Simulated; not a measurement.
# Atomic motion in the optical modes of BaTiO₃

BaTiO₃ (space group R3m, No. 160), with a = 5.576 Å and c = 6.841 Å. Drawn are two of the zone-centre modes. The arrows give direction and relative size of each atom's displacement. Modes computed with LDA by linear response, at the computed lattice constants.

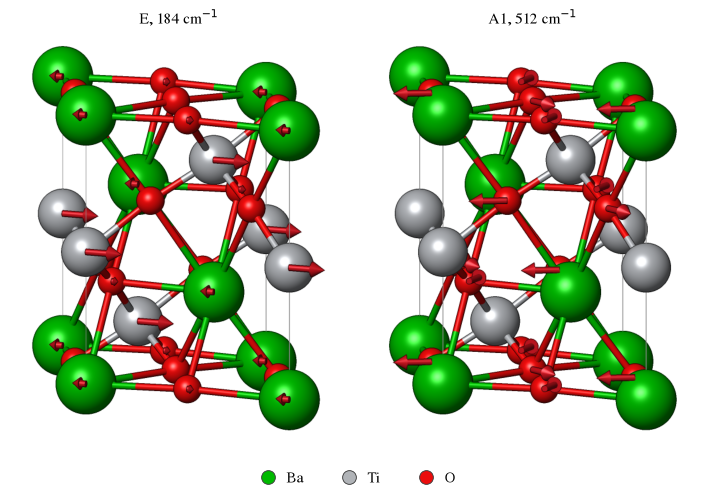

- The E mode at 184 cm⁻¹ is twofold, so the motion can also point elsewhere; in it Ti has 69 % of the kinetic energy. It is active in infrared absorption and Raman scattering.
- The A1 mode at 512 cm⁻¹: only O atoms move. It is active in infrared absorption and Raman scattering.
- The electric field that a polar vibration sets up near the zone centre splits off a longitudinal mode at a higher frequency, which isn't drawn here.

Run time: 7.9 min on 4 threads of Arm Neoverse N1, shared host (DFPT phonons and Raman tensors, LDA, BaTiO3, 5 atoms, k-mesh 6×6×6, cutoff 420 eV).
